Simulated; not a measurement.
# A wrong correction and its price: H_i in MgS

An H interstitial, placed at a bond centre next to S (H_i) in MgS (Fm3̄m), in a supercell of 54 atoms. The total energies were computed with PBEsol. The same total energies are turned into formation energies twice: with the image charges screened by the host's static dielectric constant, and with no image correction.

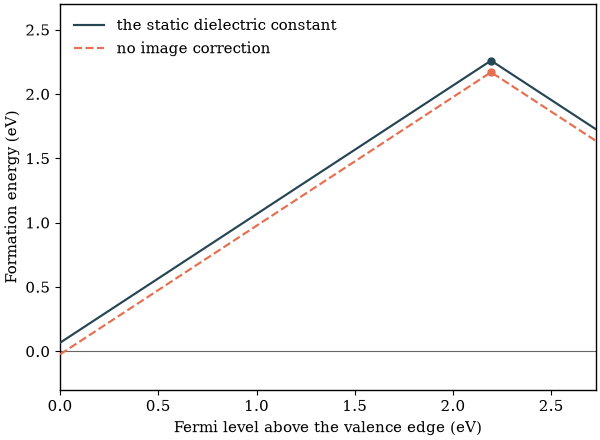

| charge state | static dielectric constant (eV) | no image correction (eV) | difference (eV) |
| --- | --- | --- | --- |
| +1 | 0.07 | −0.02 | −0.09 |
| 0 | 2.54 | 2.54 | 0.00 |
| −1 | 4.45 | 4.36 | −0.09 |

A very large dielectric constant was given, which removes the image correction; the state −1 shifts down by 0.09 eV, while the neutral one stays. ε(+1/−1) moves from 2.19 to 2.19 eV above the valence edge. Energies are for the Fermi level at the valence edge, with pure elements as references.

Measured cost of this study's runs, whether or not they are used above, all on 4 threads of Arm Neoverse V1, shared host:

| run | level | formula | atoms | charge | k-mesh | cutoff | runs | wall time |
| --- | --- | --- | --- | --- | --- | --- | --- | --- |
| relaxation of atoms | PBEsol | Mg27HS27 | 55 | -1 | 1×1×1 | 420 eV | 1 | 2.7 min |
| relaxation of atoms | PBEsol, spin-polarised | Mg27HS27 | 55 | 0 | 1×1×1 | 420 eV | 1 | 5.6 min |
| relaxation of atoms | PBEsol | Mg27HS27 | 55 | +1 | 1×1×1 | 420 eV | 1 | 1.7 min |
| SCF and bands | PBEsol | MgS | 2 | 0 | 3×3×3 | 420 eV | 1 | 1.2 s |
| SCF, from a saved state | PBEsol | Mg27HS27 | 55 | -1 | 2×2×2 | 420 eV | 1 | 91 s |
| SCF, from a saved state | PBEsol, spin-polarised | Mg27HS27 | 55 | 0 | 2×2×2 | 420 eV | 2 | 2.6 to 2.8 min each |
| SCF and fields at the nuclei, from a saved state | PBEsol, spin-polarised | Mg27HS27 | 55 | 0 | 2×2×2 | 420 eV | 1 | 3.5 min |
| SCF, from a saved state | PBEsol | Mg27HS27 | 55 | +1 | 2×2×2 | 420 eV | 1 | 85 s |
| SCF and bands | PBEsol | MgS | 2 | 0 | 6×6×6 | 420 eV | 1 | 1.2 s |
| place-levels (post-processing) | PBEsol | Mg27HS27 | 55 | 0 | – | – | 1 | 0.3 s |
| place-levels (post-processing) (altered settings) | PBEsol | Mg27HS27 | 55 | 0 | – | – | 1 | 0.3 s |

Each time is that of one step. Some steps read the files of earlier runs, which need not all be listed here.
